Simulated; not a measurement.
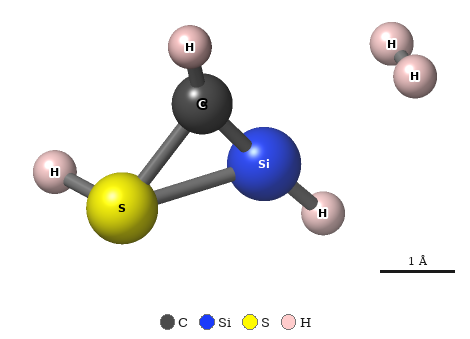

The structure (ball-and-stick view, seen at a tilt). Bond lengths as drawn: C–H 1.08 Å, C–S 1.82 Å, C–Si 1.66 Å, H–H 0.76 Å, H–S 1.36 Å, H–Si 1.47 Å and S–Si 2.21 Å.

# Single-point calculation of CH₅SSi (charge +1)

- system: CH₅SSi, charge +1
- method: RHF-CCSD(T), frozen core/def2-TZVPP

The geometry comes from this level: PBE0-D4/def2-TZVP.

**Output**
```
Functional definition: HF
  name "HF"
  cite "Fock, Z. Phys. 61, 126 (1930) doi:10.1007/BF01340294"
  parent pbe
  exchange = exact_x
  correlation = 0
1051 factors; integrals over basis functions are off by at most 9.8e-4 eV
mean field evaluation 1: about -19773.7169 eV, gradient 4.2e1 eV
mean field evaluation 2: about -19774.0333 eV, gradient 4.2e1 eV
mean field evaluation 4: about -19779.0489 eV, gradient 4.1e0 eV
mean field evaluation 8: about -19779.1437 eV, gradient 3.6e-1 eV
mean field evaluation 16: about -19779.1452 eV, gradient 2.2e-6 eV
mean field -19779.14521045 eV, -726.8701796978 hartree, gradient 2.2e-6 eV, S^2 0.000000; 0 other end points of the search recorded, 0 dependent functions left out; unrestricted orbitals would lower it
11 core orbitals not correlated: weight in the atoms' cores, before any rotation towards them, 1.000 or more for the frozen orbitals, at most 0.000 for the correlated occupied ones
reference -19779.14521045 eV, -726.8701796978 hartree; 9, 9 occupied and 165, 165 virtual orbitals, 1051 factors
second order -12.94782087 eV of doubles, -0.00000000 eV of singles
cycle   1  -13.46655783 eV  change   -5.2e-1 eV  update   9.7e-2
cycle   2  -13.91513575 eV  change   -4.5e-1 eV  update   3.2e-2
cycle   3  -14.01408605 eV  change   -9.9e-2 eV  update   1.6e-2
cycle   4  -14.00718429 eV  change    6.9e-3 eV  update   4.8e-3
cycle   5  -14.00824518 eV  change   -1.1e-3 eV  update   2.4e-3
cycle   6  -14.00829501 eV  change   -5.0e-5 eV  update   8.4e-4
cycle   7  -14.00823767 eV  change    5.7e-5 eV  update   3.7e-4
cycle   8  -14.00834781 eV  change   -1.1e-4 eV  update   1.3e-4
cycle   9  -14.00833241 eV  change    1.5e-5 eV  update   4.5e-5
cycle  10  -14.00830517 eV  change    2.7e-5 eV  update   1.4e-5
cycle  11  -14.00831130 eV  change   -6.1e-6 eV  update   6.1e-6
```

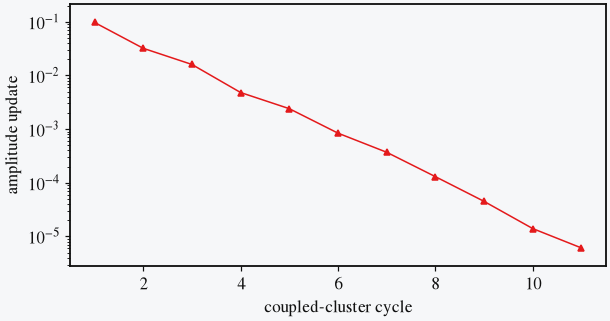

Convergence of the coupled-cluster equations: amplitude update against the coupled-cluster cycle. The residual falls at every step.

```
perturbative correction -0.71742733 eV, -0.0263649680 hartree
Total energy: -19793.87094908 eV, -727.4113406110 hartree
```

This output came from the following input.

**Input file**
```yaml
crystal:
  periodic: [false, false, false]
  atoms:
    - {symbol: C, position_ang: [-0.740749, 0.234438, 0.094142]}
    - {symbol: Si, position_ang: [0.853813, 0.121628, 0.540601]}
    - {symbol: S, position_ang: [-0.665163, -1.480528, 0.711088]}
    - {symbol: H, position_ang: [1.433379, 2.327986, -0.227701]}
    - {symbol: H, position_ang: [-1.628476, 0.730880, -0.265683]}
    - {symbol: H, position_ang: [1.267310, 2.500043, 0.490766]}
    - {symbol: H, position_ang: [2.270363, 0.099509, 0.919024]}
    - {symbol: H, position_ang: [-0.508516, -2.208074, -0.428244]}
basis:
  gaussian: {orbitals: def2-TZVPP}
total_charge: 1
correlation: {method: ccsd_t}
```

Command:
```bash
dft run in.yaml --threads 2 --pin off --events-out ev --progress --plain --max-ram 4352MiB
```

**Summary**

| quantity | value |
| --- | --- |
| outcome | converged |
| total energy | −19793.8709 eV |
| mean-field energy | −19779.1452 eV |
| CCSD correlation | −14.0083 eV |
| (T) correction | −0.7174 eV |
| T1 diagnostic | 0.015 |
| SCF solution under orbital rotations | stable within restricted orbitals |
| hardware | 2 threads of Intel Xeon, 11 GiB of memory available, shared host |
| wall time | 12 s (CPU time 23 s) |
| peak memory | 1.9 GiB |
